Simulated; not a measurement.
# C₅H₅F₅O₃Ti: single points with varied inputs

How do the results and run time of C₅H₅F₅O₃Ti respond when the settings are drawn wide?

Computed with an electronic-structure code, Gaussian basis. Level: the settings change from run to run.

### Step 1. The molecule

The geometry comes from an earlier relaxation with PBE0-D4 in a triple-zeta def2 set; it is a stationary point, not always the lowest conformer.

SMILES `CC1=CC(C(F)(F)F)=[O+][Ti-]([OH])([F])([F])[O]1`, 19 atoms, charge 0, spin multiplicity 1.

Atoms are counted from 1 here; the program's logs count them from 0.

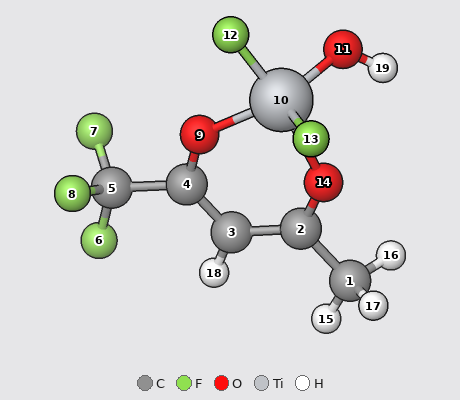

The structure; carbon grey, fluorine green, oxygen red, titanium light grey, hydrogen white; atoms are numbered from 1 in the order of the file.

### Step 2. LC-wPBE/def2-mTZVP

Set apart from the defaults: atoms shaken by 0.03 Å.

in.yaml

```yaml
crystal:
  periodic: [false, false, false]
  atoms:
    - {symbol: C, position_ang: [-1.686400, -0.810115, 1.982759]}
    - {symbol: C, position_ang: [-0.689814, -0.446953, 1.000091]}
    - {symbol: C, position_ang: [-1.001005, 0.638257, 0.164801]}
    - {symbol: C, position_ang: [-0.029585, 1.019025, -0.864348]}
    - {symbol: C, position_ang: [-0.342640, 2.227168, -1.746581]}
    - {symbol: F, position_ang: [-1.488900, 2.775253, -1.527398]}
    - {symbol: F, position_ang: [-0.297865, 1.826210, -3.030439]}
    - {symbol: F, position_ang: [0.615402, 3.211152, -1.631540]}
    - {symbol: O, position_ang: [1.047167, 0.487610, -1.039492]}
    - {symbol: Ti, position_ang: [2.051597, -0.995150, -0.211267]}
    - {symbol: O, position_ang: [1.755204, -2.677907, -0.699755]}
    - {symbol: F, position_ang: [3.320468, -0.640742, -1.397005]}
    - {symbol: F, position_ang: [2.963722, -0.759165, 1.330366]}
    - {symbol: O, position_ang: [0.302670, -1.096082, 0.874533]}
    - {symbol: H, position_ang: [-2.677275, -0.209991, 2.013764]}
    - {symbol: H, position_ang: [-1.935421, -1.839986, 1.823291]}
    - {symbol: H, position_ang: [-1.286516, -0.802960, 2.996621]}
    - {symbol: H, position_ang: [-1.870774, 1.224281, 0.207078]}
    - {symbol: H, position_ang: [1.146966, -3.247251, -0.189872]}
basis:
  gaussian: {orbitals: def2-mTZVP}
hamiltonian: {xc: {name: LC-wPBE}}
output: {forces: true}
```

Launch:

```console
$ dft run in.yaml --threads 11 --pin off --events-out ev --progress --plain --max-ram 174080MiB --backend cuda --devices 0, --max-vram 75GiB
```

The log of the run (excerpt; [...] marks lines left out):

```text
Functional definition: LC-wPBE
  name "LC-wPBE"
  cite "Vydrov & Scuseria, J. Chem. Phys. 125, 234109 (2006) doi:10.1063/1.2409292"
  cite "Heyd & Scuseria, J. Chem. Phys. 120, 7274 (2004) doi:10.1063/1.1668634"
  cite "Ernzerhof & Perdew, J. Chem. Phys. 109, 3313 (1998) doi:10.1063/1.476928"
  cite "Perdew, Burke & Ernzerhof, Phys. Rev. Lett. 77, 3865 (1996) doi:10.1103/PhysRevLett.77.3865"
  parent pbe
[...]
2653 factors; their error is unknown
895 factors; integrals over basis functions are off by at most 1.2e-5 eV
[...]
mean field -48103.29428157 eV, -1767.7634592637 hartree, gradient 3.7e-5 eV, S^2 0.000000; 0 other end points of the search recorded, 0 dependent functions left out
[...]
reference -48103.29428158 eV, -1767.7634592640 hartree; 63, 63 occupied and 247, 247 virtual orbitals, 2653 factors
Total energy: -48103.29428158 eV, -1767.7634592640 hartree
Atom 0 at    -1.686400    -0.810115     1.982759 Å, force    -2.583577     0.296188     1.965490 eV/Å
Atom 1 at    -0.689814    -0.446953     1.000091 Å, force    -4.354040     3.981659    -0.965953 eV/Å
Atom 2 at    -1.001005     0.638257     0.164801 Å, force     3.352752     0.922042    -3.105273 eV/Å
Atom 3 at    -0.029585     1.019025    -0.864348 Å, force    -5.139741     0.584489     3.850272 eV/Å
Atom 4 at    -0.342640     2.227168    -1.746581 Å, force     2.463301     0.285724    -1.292505 eV/Å
Atom 5 at    -1.488900     2.775253    -1.527398 Å, force    -1.649316     0.599663     0.529570 eV/Å
Atom 6 at    -0.297865     1.826210    -3.030439 Å, force    -0.108361    -0.060550     0.014732 eV/Å
Atom 7 at     0.615402     3.211152    -1.631540 Å, force    -0.717046    -1.028174     0.282436 eV/Å
Atom 8 at     1.047167     0.487610    -1.039492 Å, force     3.029774    -1.163429    -0.964522 eV/Å
Atom 9 at     2.051597    -0.995150    -0.211267 Å, force     1.171979    -0.003082     0.501131 eV/Å
Atom 10 at     1.755204    -2.677907    -0.699755 Å, force    -0.412564    -0.391205     0.424257 eV/Å
Atom 11 at     3.320468    -0.640742    -1.397005 Å, force    -0.225921    -0.053670     0.294175 eV/Å
Atom 12 at     2.963722    -0.759165     1.330366 Å, force    -0.638557    -0.186637    -0.915500 eV/Å
Atom 13 at     0.302670    -1.096082     0.874533 Å, force     4.677274    -3.070729    -0.153097 eV/Å
Atom 14 at    -2.677275    -0.209991     2.013764 Å, force     1.940428    -0.843773    -0.399601 eV/Å
Atom 15 at    -1.935421    -1.839986     1.823291 Å, force    -0.328721    -0.728554    -0.161440 eV/Å
Atom 16 at    -1.286516    -0.802960     2.996621 Å, force     0.230279     0.172046     0.013094 eV/Å
Atom 17 at    -1.870774     1.224281     0.207078 Å, force    -1.073480     0.362231     0.405084 eV/Å
Atom 18 at     1.146966    -3.247251    -0.189872 Å, force     0.365533     0.325760    -0.322348 eV/Å
Dipole moment:    -1.181632    -0.350691     0.621505 e Å
```

Run time: 2.8 s. Hardware: 1 × H100 with 11 threads of AMD EPYC 7R13, shared host; peak host memory 0.95 GiB.

Largest force 6.449 eV/Å, dipole 6.63 D.

### Step 3. RPBE/ANO-RCC-VTZP

Options: the search for lower states set to full.

in.yaml

```yaml
crystal:
  periodic: [false, false, false]
  atoms:
    - {symbol: C, position_ang: [-1.726933, -0.821370, 1.991570]}
    - {symbol: C, position_ang: [-0.720455, -0.416138, 0.967279]}
    - {symbol: C, position_ang: [-0.972458, 0.682790, 0.115115]}
    - {symbol: C, position_ang: [-0.042296, 1.051121, -0.818875]}
    - {symbol: C, position_ang: [-0.317345, 2.230679, -1.756030]}
    - {symbol: F, position_ang: [-1.507140, 2.787048, -1.523618]}
    - {symbol: F, position_ang: [-0.293339, 1.823006, -3.022067]}
    - {symbol: F, position_ang: [0.613512, 3.167436, -1.598721]}
    - {symbol: O, position_ang: [1.091490, 0.512506, -1.024904]}
    - {symbol: Ti, position_ang: [2.082470, -0.985174, -0.228245]}
    - {symbol: O, position_ang: [1.750016, -2.682084, -0.671853]}
    - {symbol: F, position_ang: [3.380078, -0.646069, -1.365092]}
    - {symbol: F, position_ang: [2.924119, -0.776869, 1.300002]}
    - {symbol: O, position_ang: [0.336469, -1.085970, 0.902478]}
    - {symbol: H, position_ang: [-2.613796, -0.191064, 1.974831]}
    - {symbol: H, position_ang: [-2.013183, -1.861757, 1.820486]}
    - {symbol: H, position_ang: [-1.261786, -0.776005, 2.979214]}
    - {symbol: H, position_ang: [-1.897969, 1.229910, 0.196551]}
    - {symbol: H, position_ang: [1.146547, -3.246197, -0.181619]}
basis:
  gaussian: {orbitals: ANO-RCC-VTZP}
hamiltonian: {xc: {name: RPBE}}
scf: {lower_state_search: full}
```

The command is unchanged.

The log of the run (excerpt; [...] marks lines left out):

```text
Functional definition: RPBE
  name "RPBE"
  cite "Hammer, Hansen & Nørskov, Phys. Rev. B 59, 7413 (1999) doi:10.1103/PhysRevB.59.7413"
  cite "Perdew, Burke & Ernzerhof, Phys. Rev. Lett. 77, 3865 (1996) doi:10.1103/PhysRevLett.77.3865"
[...]
3554 factors; their error is unknown
[...]
mean field -48261.19144764 eV, -1773.5660730904 hartree, gradient 5.5e-5 eV, S^2 0.000000; 5 other end points of the search recorded, 0 dependent functions left out
reference -48261.19155498 eV, -1773.5660770348 hartree; 63, 63 occupied and 456, 456 virtual orbitals, 3554 factors
Total energy: -48261.19155498 eV, -1773.5660770348 hartree
Relativity: scalar
```

Run time: 11 s. Hardware: 1 × H100 with 11 threads of AMD EPYC 7R13, shared host; peak host memory 1.6 GiB.

### Step 4. wB97/def2-SVPD

This run has charge +1, multiplicity 2, a point charge of 0.50 e beside it.

in.yaml: that of step 3 with these lines changed.

```diff
@@ -23,4 +23,6 @@
 basis:
-  gaussian: {orbitals: ANO-RCC-VTZP}
-hamiltonian: {xc: {name: RPBE}}
-scf: {lower_state_search: full}
+  gaussian: {orbitals: def2-SVPD, point_charges: [{charge: 0.50, position_ang: [6.372, 0.883, 0.537]}]}
+total_charge: 1
+magnetization: {spin_polarized: true, initial_magnetization: 1}
+hamiltonian: {xc: {name: wB97}}
+output: {forces: true}
```

Same command.

The log of the run (excerpt; [...] marks lines left out):

```text
Functional definition: wB97
  name "wB97"
  cite "Chai & Head-Gordon, J. Chem. Phys. 128, 084106 (2008) doi:10.1063/1.2834918"
  cite "Becke, J. Chem. Phys. 107, 8554 (1997) doi:10.1063/1.475007"
[...]
  # The coefficients of nought are those of the uniform gas.
[...]
      + integral(e_c_pw_opposite_spin*poly(b97_u_opposite, 1, cos1, cos2, cos3, cos4))
3021 factors; their error is unknown
1268 factors; integrals over basis functions are off by at most 4.1e-5 eV
[...]
mean field -48080.21281691 eV, -1766.9152310829 hartree, gradient 2.5e-5 eV, S^2 0.771980; 2 other end points of the search recorded, 0 dependent functions left out
[...]
reference -48080.21279487 eV, -1766.9152302729 hartree; 63, 62 occupied and 295, 296 virtual orbitals, 3021 factors
Total energy: -48080.21279487 eV, -1766.9152302729 hartree
[...]
Atom 9 at     2.082470    -0.985174    -0.228245 Å, force     2.210135    -2.494361    -0.197103 eV/Å
Atom 10 at     1.750016    -2.682084    -0.671853 Å, force     0.072847     1.472029     0.222995 eV/Å
Atom 11 at     3.380078    -0.646069    -1.365092 Å, force    -0.338416     0.125574     0.308650 eV/Å
Atom 12 at     2.924119    -0.776869     1.300002 Å, force    -0.255914     0.094273    -0.227708 eV/Å
Atom 13 at     0.336469    -1.085970     0.902478 Å, force    -1.056841     0.969556    -0.188079 eV/Å
Atom 14 at    -2.613796    -0.191064     1.974831 Å, force    -0.290674     0.159200     0.036977 eV/Å
Atom 15 at    -2.013183    -1.861757     1.820486 Å, force    -0.039616    -0.317266    -0.061777 eV/Å
Atom 16 at    -1.261786    -0.776005     2.979214 Å, force     0.182302    -0.003325     0.277548 eV/Å
Atom 17 at    -1.897969     1.229910     0.196551 Å, force    -0.497033     0.345209    -0.008488 eV/Å
Atom 18 at     1.146547    -3.246197    -0.181619 Å, force    -0.106604    -0.500419     0.111026 eV/Å
Dipole moment:    -2.115086    -0.275773     1.020288 e Å
```

It took 6 s on 1 × H100 with 11 threads of AMD EPYC 7R13, shared host; peak host memory 1.4 GiB.

Largest force 4.737 eV/Å, ⟨S²⟩ 0.772.

### Step 5. B3LYP5/6-31G

This run has multiplicity 3, the search for lower states set to light.

in.yaml: that of step 4 with these lines changed.

```diff
@@ -23,6 +23,6 @@
 basis:
-  gaussian: {orbitals: def2-SVPD, point_charges: [{charge: 0.50, position_ang: [6.372, 0.883, 0.537]}]}
-total_charge: 1
-magnetization: {spin_polarized: true, initial_magnetization: 1}
-hamiltonian: {xc: {name: wB97}}
+  gaussian: {orbitals: 6-31G}
+magnetization: {spin_polarized: true, initial_magnetization: 2}
+hamiltonian: {xc: {name: B3LYP5}}
+scf: {lower_state_search: light}
 output: {forces: true}
```

Launch:

```console
$ dft run in.yaml --threads 11 --pin off --events-out ev --progress --plain --max-ram 174080MiB --backend cpu
```

The log of the run (excerpt; [...] marks lines left out):

```text
Functional definition: B3LYP5
  name "B3LYP5"
  cite "Stephens, Devlin, Chabalowski & Frisch, J. Phys. Chem. 98, 11623 (1994) doi:10.1021/j100096a001"
  cite "Becke, Phys. Rev. A 38, 3098 (1988) doi:10.1103/PhysRevA.38.3098"
  cite "Lee, Yang & Parr, Phys. Rev. B 37, 785 (1988) doi:10.1103/PhysRevB.37.785"
  cite "Vosko, Wilk & Nusair, Can. J. Phys. 58, 1200 (1980) doi:10.1139/p80-159"
[...]
1799 factors; integrals over basis functions are off by at most 3.7e-4 eV
[...]
mean field -48090.67295845 eV, -1767.2996341940 hartree, gradient 3.8e-5 eV, S^2 2.005295; 4 other end points of the search recorded, 0 dependent functions left out
[...]
reference -48090.67331484 eV, -1767.2996472910 hartree; 64, 62 occupied and 92, 94 virtual orbitals, 1799 factors
Total energy: -48090.67331484 eV, -1767.2996472910 hartree
[...]
Atom 9 at     2.082470    -0.985174    -0.228245 Å, force    -0.105380    -0.050962    -0.252356 eV/Å
Atom 10 at     1.750016    -2.682084    -0.671853 Å, force     0.085398     0.118307    -0.260067 eV/Å
Atom 11 at     3.380078    -0.646069    -1.365092 Å, force     0.609524     0.133013    -0.405312 eV/Å
Atom 12 at     2.924119    -0.776869     1.300002 Å, force     0.487748     0.152383     0.729729 eV/Å
Atom 13 at     0.336469    -1.085970     0.902478 Å, force     3.369149    -2.047823    -0.479079 eV/Å
Atom 14 at    -2.613796    -0.191064     1.974831 Å, force    -0.150428     0.038238     0.062436 eV/Å
Atom 15 at    -2.013183    -1.861757     1.820486 Å, force    -0.177305    -0.171931     0.072853 eV/Å
Atom 16 at    -1.261786    -0.776005     2.979214 Å, force    -0.071287    -0.006302     0.245242 eV/Å
Atom 17 at    -1.897969     1.229910     0.196551 Å, force    -0.130571     0.062127     0.025738 eV/Å
Atom 18 at     1.146547    -3.246197    -0.181619 Å, force    -0.402161    -0.712274     0.263107 eV/Å
Dipole moment:    -1.319259    -0.239101     0.712566 e Å
```

It took 7 s on 11 threads of AMD EPYC 7R13, shared host; peak memory 1.1 GiB.

Largest force 5.125 eV/Å, dipole 7.29 D, ⟨S²⟩ 2.005.

### Step 6. wB97X/cc-pVTZ

Options: atoms shaken by 0.03 Å.

in.yaml

```yaml
crystal:
  periodic: [false, false, false]
  atoms:
    - {symbol: C, position_ang: [-1.780034, -0.819612, 1.995375]}
    - {symbol: C, position_ang: [-0.720573, -0.427205, 1.040460]}
    - {symbol: C, position_ang: [-0.950135, 0.693819, 0.131257]}
    - {symbol: C, position_ang: [-0.085849, 1.041536, -0.835264]}
    - {symbol: C, position_ang: [-0.322036, 2.243944, -1.747849]}
    - {symbol: F, position_ang: [-1.534072, 2.769796, -1.586072]}
    - {symbol: F, position_ang: [-0.259383, 1.803480, -3.034336]}
    - {symbol: F, position_ang: [0.604082, 3.144617, -1.583820]}
    - {symbol: O, position_ang: [1.124980, 0.485909, -1.033556]}
    - {symbol: Ti, position_ang: [2.107671, -0.956120, -0.195327]}
    - {symbol: O, position_ang: [1.767939, -2.694324, -0.675761]}
    - {symbol: F, position_ang: [3.399950, -0.609468, -1.382442]}
    - {symbol: F, position_ang: [2.943880, -0.781289, 1.280041]}
    - {symbol: O, position_ang: [0.351649, -1.123037, 0.907874]}
    - {symbol: H, position_ang: [-2.616828, -0.257894, 1.966426]}
    - {symbol: H, position_ang: [-2.023114, -1.855716, 1.826482]}
    - {symbol: H, position_ang: [-1.214256, -0.806431, 2.948170]}
    - {symbol: H, position_ang: [-1.931151, 1.251894, 0.202911]}
    - {symbol: H, position_ang: [1.148348, -3.251319, -0.234347]}
basis:
  gaussian: {orbitals: cc-pVTZ}
hamiltonian: {xc: {name: wB97X}}
output: {forces: true}
```

Launch:

```console
$ dft run in.yaml --threads 11 --pin off --events-out ev --progress --plain --max-ram 174080MiB --backend cuda --devices 0, --max-vram 75GiB
```

The log of the run (excerpt; [...] marks lines left out):

```text
Functional definition: wB97X
  name "wB97X"
  cite "Chai & Head-Gordon, J. Chem. Phys. 128, 084106 (2008) doi:10.1063/1.2834918"
  cite "Becke, J. Chem. Phys. 107, 8554 (1997) doi:10.1063/1.475007"
[...]
  # The coefficients of nought are those of the uniform gas.
[...]
      + exact_x_lr(omega)
[...]
      + integral(e_c_pw_opposite_spin*poly(b97_u_opposite, 1, cos1, cos2, cos3, cos4))
2909 factors; their error is unknown
608 factors; integrals over basis functions are off by at most 1.5e-5 eV
[...]
mean field -48117.97544063 eV, -1768.3029819080 hartree, gradient 5.2e-5 eV, S^2 0.000000; 0 other end points of the search recorded, 0 dependent functions left out
[...]
reference -48117.97536983 eV, -1768.3029793061 hartree; 63, 63 occupied and 465, 465 virtual orbitals, 2909 factors
Total energy: -48117.97536983 eV, -1768.3029793061 hartree
[...]
Atom 9 at     2.107671    -0.956120    -0.195327 Å, force    -0.504045    -1.222526    -2.747482 eV/Å
Atom 10 at     1.767939    -2.694324    -0.675761 Å, force     0.825395     1.363612    -0.175426 eV/Å
Atom 11 at     3.399950    -0.609468    -1.382442 Å, force    -0.308292    -0.191938     0.531514 eV/Å
Atom 12 at     2.943880    -0.781289     1.280041 Å, force     0.840123     0.278235     1.593518 eV/Å
Atom 13 at     0.351649    -1.123037     0.907874 Å, force    -2.297197     1.205884     1.129082 eV/Å
Atom 14 at    -2.616828    -0.257894     1.966426 Å, force    -2.524540     2.073129     0.079324 eV/Å
Atom 15 at    -2.023114    -1.855716     1.826482 Å, force    -0.088097    -0.454174    -0.102782 eV/Å
Atom 16 at    -1.214256    -0.806431     2.948170 Å, force    -0.856224     0.093693    -0.001721 eV/Å
Atom 17 at    -1.931151     1.251894     0.202911 Å, force     1.415158    -0.771789    -0.031463 eV/Å
Atom 18 at     1.148348    -3.251319    -0.234347 Å, force    -0.551710    -0.460052     0.433711 eV/Å
Dipole moment:    -1.377182    -0.080223     0.895135 e Å
```

Run time: 4.9 s. Hardware: 1 × H100 with 11 threads of AMD EPYC 7R13, shared host; peak host memory 1.5 GiB.

Largest force 4.500 eV/Å, dipole 7.90 D.

### Step 7. SPW92/def2-TZVPD

This run has charge -1, multiplicity 2, density fitting with def2-universal-jkfit, the search for lower states set to off.

in.yaml

```yaml
crystal:
  periodic: [false, false, false]
  atoms:
    - {symbol: C, position_ang: [-1.726933, -0.821370, 1.991570]}
    - {symbol: C, position_ang: [-0.720455, -0.416138, 0.967279]}
    - {symbol: C, position_ang: [-0.972458, 0.682790, 0.115115]}
    - {symbol: C, position_ang: [-0.042296, 1.051121, -0.818875]}
    - {symbol: C, position_ang: [-0.317345, 2.230679, -1.756030]}
    - {symbol: F, position_ang: [-1.507140, 2.787048, -1.523618]}
    - {symbol: F, position_ang: [-0.293339, 1.823006, -3.022067]}
    - {symbol: F, position_ang: [0.613512, 3.167436, -1.598721]}
    - {symbol: O, position_ang: [1.091490, 0.512506, -1.024904]}
    - {symbol: Ti, position_ang: [2.082470, -0.985174, -0.228245]}
    - {symbol: O, position_ang: [1.750016, -2.682084, -0.671853]}
    - {symbol: F, position_ang: [3.380078, -0.646069, -1.365092]}
    - {symbol: F, position_ang: [2.924119, -0.776869, 1.300002]}
    - {symbol: O, position_ang: [0.336469, -1.085970, 0.902478]}
    - {symbol: H, position_ang: [-2.613796, -0.191064, 1.974831]}
    - {symbol: H, position_ang: [-2.013183, -1.861757, 1.820486]}
    - {symbol: H, position_ang: [-1.261786, -0.776005, 2.979214]}
    - {symbol: H, position_ang: [-1.897969, 1.229910, 0.196551]}
    - {symbol: H, position_ang: [1.146547, -3.246197, -0.181619]}
basis:
  gaussian: {orbitals: def2-TZVPD, fitting: {mean_field: def2-universal-jkfit}}
total_charge: -1
magnetization: {spin_polarized: true, initial_magnetization: 1}
hamiltonian: {xc: {name: SPW92}}
scf: {lower_state_search: off}
output: {forces: true}
```

Same command.

The log of the run (excerpt; [...] marks lines left out):

```text
Functional definition: SPW92
  name "SPW92"
  cite "Dirac, Proc. Camb. Phil. Soc. 26, 376 (1930) doi:10.1017/S0305004100016108"
  cite "Slater, Phys. Rev. 81, 385 (1951) doi:10.1103/PhysRev.81.385"
  cite "Perdew & Wang, Phys. Rev. B 45, 13244 (1992) doi:10.1103/PhysRevB.45.13244"
[...]
1345 factors; integrals over basis functions are off by at most 1.6e0 eV
[...]
mean field -47895.88628629 eV, -1760.1413560234 hartree, gradient 2.8e-6 eV, S^2 0.752028; 0 other end points of the search recorded, 0 dependent functions left out
[...]
reference -47895.88637651 eV, -1760.1413593389 hartree; 64, 63 occupied and 534, 535 virtual orbitals, 1345 factors
Total energy: -47895.88637651 eV, -1760.1413593389 hartree
Atom 0 at    -1.726933    -0.821370     1.991570 Å, force     0.511059     0.085550    -0.387552 eV/Å
[...]
Atom 11 at     3.380078    -0.646069    -1.365092 Å, force     0.921028     0.092112    -0.637746 eV/Å
Atom 12 at     2.924119    -0.776869     1.300002 Å, force     0.853662     0.070607     0.726674 eV/Å
Atom 13 at     0.336469    -1.085970     0.902478 Å, force     2.685818    -1.338095    -0.450980 eV/Å
Atom 14 at    -2.613796    -0.191064     1.974831 Å, force    -0.315478     0.244044    -0.022853 eV/Å
Atom 15 at    -2.013183    -1.861757     1.820486 Å, force    -0.209917    -0.469966     0.015262 eV/Å
Atom 16 at    -1.261786    -0.776005     2.979214 Å, force     0.089883    -0.018315     0.490297 eV/Å
Atom 17 at    -1.897969     1.229910     0.196551 Å, force    -0.401245     0.237085     0.039508 eV/Å
Atom 18 at     1.146547    -3.246197    -0.181619 Å, force    -0.432810    -0.098271     0.347014 eV/Å
Dipole moment:    -0.749090     0.069515     0.154350 e Å
Checks for a lower state left out: stability, starts, cluster_reference, orbital_swaps, neighbouring_geometries, increment
```

Run time: 3.2 s. Hardware: 1 × H100 with 11 threads of AMD EPYC 7R13, shared host; peak host memory 1.1 GiB.

Largest force 3.566 eV/Å, ⟨S²⟩ 0.752.

[end of part 1 of 2]
